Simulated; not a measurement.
# Dielectric function of CuI

Marshite (CuI) in the cubic space group F4̄3m; a = 6.063 Å. The response was computed with PBE and spin–orbit coupling, for independent particles, on a mesh of 8 × 8 × 8 k-points, with Gaussian lines of 0.25 eV full width.

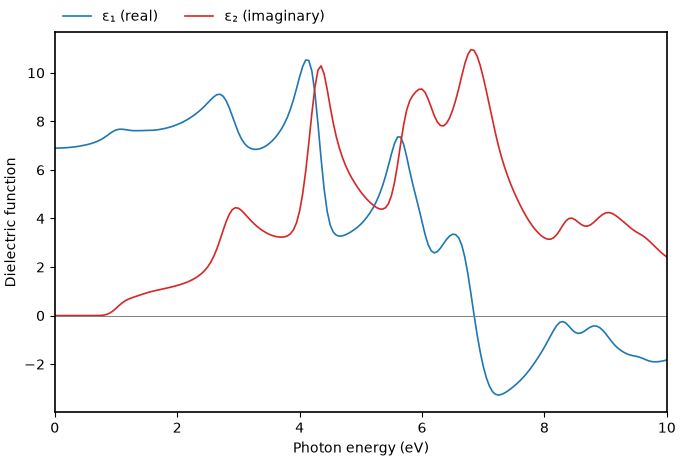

**What refractive index does the plot give for light well below the gap?** √6.90 = 2.63.

**At which photon energy is ε₂ largest?** At 6.8 eV.

Small bumps, above all near the onset, can be left over from the k-mesh. The attraction between electron and hole is left out; it would move strength to lower energies. Local fields are left out too. The gap of PBE is as a rule too small: direct transitions that show just above it here may need more energy in the real crystal.

Cost of the run (SCF and optical response, PBE, spin-orbit, CuI, 2 atoms, k-mesh 6×6×6, cutoff 420 eV, dense mesh 8×8×8): 95 s of wall time on 4 threads of Arm Neoverse V1, shared host.
